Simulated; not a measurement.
# Relaxation around Mn on the Ca site in CaO

Mn on the Ca site in CaO, a crystal with space group Fm3̄m: charge state +1, in a supercell of 54 atoms whose total spin moment was set to 4 μB. The atoms were relaxed with r²SCAN.

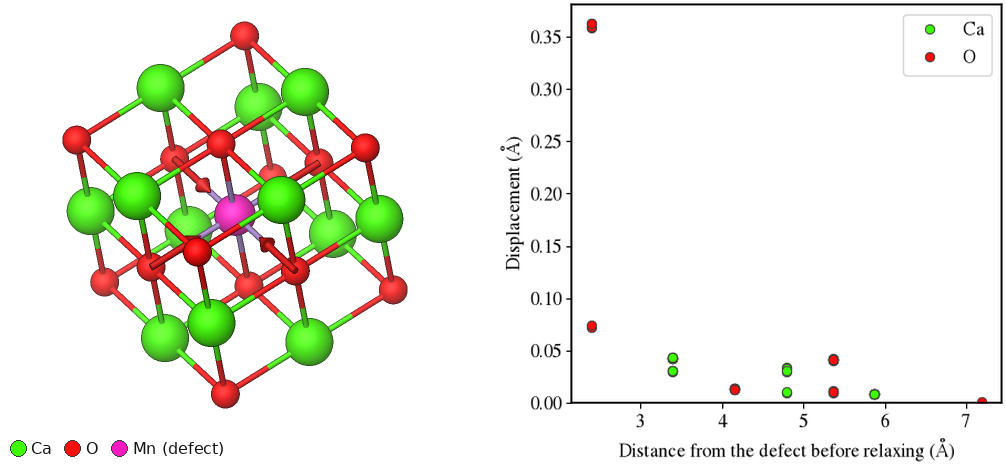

Left: the surroundings of the defect before relaxing, with arrows 4 times as long as the displacements. Right: how far each other atom moves.

The nearest neighbours of the Mn atom are six O. Some of them move toward it and others away: O from 2.40 Å to 2.04–2.47 Å. The largest displacement of another atom is 0.36 Å; beyond 5.1 Å, half the shortest distance between a defect and its periodic image, no atom moves by more than 0.05 Å.

The run (relaxation of atoms, r2SCAN, spin-polarised, Ca26MnO27, 54 atoms, charge +1, k-mesh 1×1×1, cutoff 500 eV) took 4.8 min on 4 threads of Arm Neoverse V2, shared host.
